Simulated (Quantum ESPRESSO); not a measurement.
# GdSe: moments and energy under compression and expansion

GdSe in the cubic space group Fm3̄m; a = 5.771 Å. Three magnetic states were followed over a range of volumes, calculated in Quantum ESPRESSO with the PBE+U functional (a plane-wave cutoff of 680 eV and 6 × 6 × 6 k-points), with U = 6 eV on Gd f; the cell was scaled and nothing relaxed.

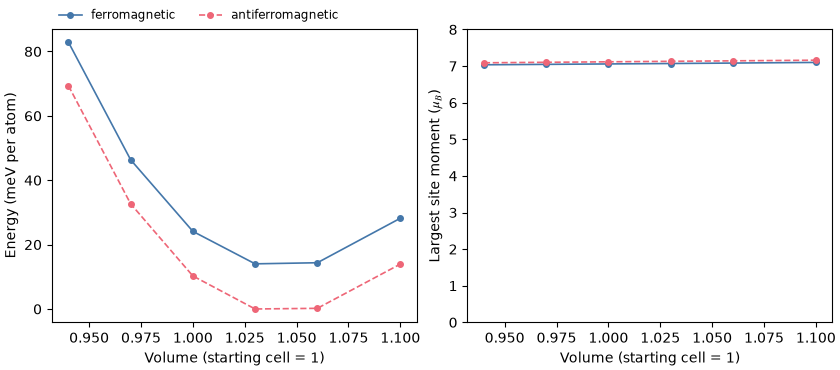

In the antiferromagnetic state all 6 magnetic neighbours at 5.77 Å are antiparallel. Of the states tried, the antiferromagnetic one is lowest at every volume. Volume hardly changes the moment of the antiferromagnetic state: it stays between 7.09 and 7.16 μB. A run without spin lies far above, by 8263 meV per atom in the starting cell, and isn't drawn. This is the order of the calculation; it isn't set against experiment here.

Wall times in the study that this comes from, which may hold more runs than are used here (Quantum ESPRESSO's pw.x, SCF, GdSe, cutoff 680.3 eV), all on 2 MPI ranks of Arm Neoverse V2, shared host:

| level | atoms | k-mesh | runs | wall time |
| --- | --- | --- | --- | --- |
| PBE+U, spin-polarised | 2 | 6×6×6 | 6 | 38 to 48 s each |
| PBE+U, spin-polarised | 4 | 6×6×3 | 6 | 2.2 to 2.8 min each |
| PBE+U | 2 | 6×6×6 | 6 | 34 to 52 s each |

[This study's Quantum ESPRESSO runs used version 7.5.]
